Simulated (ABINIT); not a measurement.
Li2O (Fm-3m), treated twice.

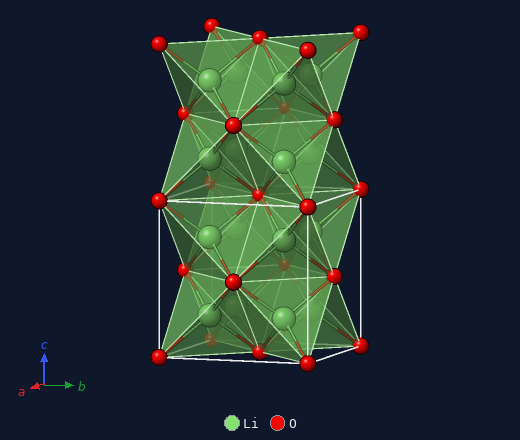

The structure (lithium green, oxygen red). 1×1×2 conventional cells are drawn. Some periodic images of atoms are drawn too.

The structure is cubic, space group Fm-3m (No. 225). The conventional cell has a = 4.610 Å, b = 4.610 Å, c = 4.610 Å, α = 90.00°, β = 90.00°, γ = 90.00°. Li has 4 O at 2.00 Å nearest. Nearest to O lie 8 Li at 2.00 Å. Farther neighbours and most contacts between anions are not listed.

```xyz
3
Lattice="0.0000 2.3050 2.3050 2.3050 0.0000 2.3050 2.3050 2.3050 0.0000" Properties=species:S:1:pos:R:3 pbc="T T T"
Li    1.1525    1.1525    1.1525
Li    3.4575    3.4575    3.4575
O     0.0000    0.0000    0.0000
```

The cell and positions come from the Crystallography Open Database and are kept as given unless a step says otherwise.

The first (ABINIT, G0W0 on LDA, norm-conserving files, 4×4×4 mesh, 35 bands, screening to 130.6 eV, Godby-Needs plasmon pole) moved the gap on the mesh from 4.84 eV to 7.26 eV.

**Question.** What gap does the second give (ABINIT, evGW0 on LDA, norm-conserving files, 4×4×4 mesh, 35 bands, screening to 130.6 eV, Godby-Needs plasmon pole, carried to self-consistency)?

7.67 eV, that is +0.41 eV from the first. Updating the levels in G widens the gap a little.

The 4×4×4 mesh is coarse for this cell, which bears on the long-range parts of exchange and screening.

Measured cost of this study's runs, whether or not they are used above (ABINIT, LDA, Li2O, 3 atoms, cutoff 36 Ha), all on 4 MPI ranks of Arm Neoverse V1, shared host:

| run | k-mesh | bands | screening cutoff | frequencies | runs | wall time |
| --- | --- | --- | --- | --- | --- | --- |
| SCF | 8×8×8 | – | – | – | 1 | 6.8 s |
| states at fixed density | 4×4×4 | 39 | – | – | 1 | 4 s |
| screening | 4×4×4 | 35 | 4.8 Ha | plasmon pole | 1 | 4 s |
| G0W0 self-energy | 4×4×4 | 35 | 4.8 Ha | plasmon pole | 1 | 2.5 s |
| evGW0 self-energy, one cycle | 4×4×4 | 35 | 4.8 Ha | plasmon pole | 3 | 9.3 to 9.4 s each |

Each time is that of one step. Some steps read the files of earlier runs, which need not all be listed here.

[Paths, hosts, dates, memory and timing lines, banners, echoed tables and standing remarks are left out of the program output.]

[Logs are printed without paths, hosts, clocks, repeated set-up lines and the standing remarks that a program may print on its own settings, such as how far it seeks lower states.]

[Runs of the session that timed out or met a known fault of the program may be left out.]

[Hosts, paths, dates, database ids (printed as entryN), source tags and the programs' standing remarks are cut or masked in the printed files.]

[G0W0 gaps are taken among the corrected bands and points alone; a level outside them can change the order at an edge.]

[Where the unnamed code stands beside ABINIT at settings called matched, ABINIT's density can come from a denser mesh and the files from another edition; pairs whose starting gaps differed by over 0.03 eV were left out, so agreement reads better than it is.]
